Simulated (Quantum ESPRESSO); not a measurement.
## How AlP absorbs and reflects light

Wanted: where AlP starts to absorb, how strongly, and its refractive index. The cell comes from an older database entry, whose edges can differ from later determinations, mostly by under a per cent.

Program: Quantum ESPRESSO 7.5. Level of theory: DFT, PBE, plane waves with norm-conserving potentials (PseudoDojo), scalar-relativistic, independent-particle optical response without local fields and without the non-local commutator. Results are calculated unless marked as measured.

The database entry behind the starting cell differs from later determinations by our own check (0.1 to 0.3 % short, probably kX units), so it need not match the best structure at ambient conditions.

## (1) Starting point

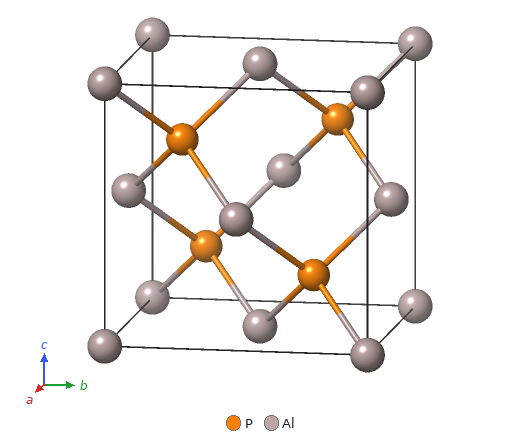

The cell as given, slightly off an axis (phosphorus orange, aluminium light grey). This picture shows the conventional cell, with its axes. Bonds to atoms that aren't drawn are left out. Some periodic images of atoms are drawn too.

## (2) Ground state

First the ground state: is it a metal or has it a gap?

This step: DFT, PBE, plane waves with norm-conserving potentials (PseudoDojo), scalar-relativistic, ground state (Quantum ESPRESSO 7.5).

File scf.in:

```
&control
  calculation = 'scf'
  prefix = 'x'
  outdir = './tmp'
  pseudo_dir = './'
  verbosity = 'high'
/
&system
  ibrav = 0
  nat = 2
  ntyp = 2
  ecutwfc = 70
  occupations = 'smearing'
  smearing = 'fd'
  degauss = 0.003675
  nbnd = 8
/
&electrons
  conv_thr = 1e-09
  electron_maxstep = 100
/
ATOMIC_SPECIES
  P 1.0 P.upf
  Al 1.0 Al.upf
CELL_PARAMETERS angstrom
  0.000000000000 2.725500000000 2.725500000000
  2.725500000000 0.000000000000 2.725500000000
  2.725500000000 2.725500000000 0.000000000000
ATOMIC_POSITIONS crystal
  P 0.750000000000 0.750000000000 0.750000000000
  Al 0.000000000000 0.000000000000 0.000000000000
K_POINTS automatic
  7 7 7 0 0 0
```

Launch:

```
$ mpirun -n 4 pw.x -nk 4 -in scf.in
```

Then come: ground state with the final occupations; bands on the whole mesh, 11×11×11; dielectric function. Settings of the main run: response mesh 11×11×11, line width 0.3 eV, cutoff 70 Ry.

Q: Predict the main peak of Im epsilon, first axis.

At this level (PBE, independent particles) AlP has ε∞ = 10.1 and n = 3.22 at 1550 nm, and Im ε peaks at 4.5 eV. Distinct maxima of Im ε, read by a parabola through the highest points, lie at 4.49 eV (31) and 5.60 eV (21). Excitons and phonon-assisted transitions are missing, and so are local fields; PBE gaps are as a rule too small, which pulls the onset down and ε∞ up.

| Item | Value |
| --- | --- |
| electronic dielectric constant ε∞, mean over x, y and z (by symmetry where fewer were run) (independent particles) | 10.1 |
| main peak of Im epsilon, first axis | 4.49 eV |
| centre of weight of the strongest loss peak in the window, first axis | 18.6 eV |

epsilon.x leaves out the commutator of the non-local potential, so its intensities are off, as a rule too high. The sum runs over mesh points, so small or evenly spaced maxima can still be ripples of the mesh.

Wall times in the study that this comes from, which may hold more runs than are used here (PBE, AlP, 2 atoms, cutoff 70 Ry), all on 4 MPI ranks of Arm Neoverse V2, shared host:

| program | run | k-mesh | runs | wall time |
| --- | --- | --- | --- | --- |
| Quantum ESPRESSO's pw.x | SCF | 7×7×7 | 2 | 1.9 to 2.5 s each |
| Quantum ESPRESSO's pw.x | states at fixed density | 11×11×11 | 1 | 4.2 min |
| Quantum ESPRESSO's epsilon.x | dielectric function | 11×11×11 | 1 | 1.4 s |

Each time is that of one step. Some steps read the files of earlier runs, which need not all be listed here.

[Machine, clock, banner and «Message from routine» lines are left out of the logs.]

[Logs are printed without paths, hosts, clocks, repeated set-up lines and the standing remarks that a program may print on its own settings, such as how far it seeks lower states.]

[Hosts, paths, dates, database ids (printed as entryN), source tags and the programs' standing remarks are cut or masked in the printed files.]
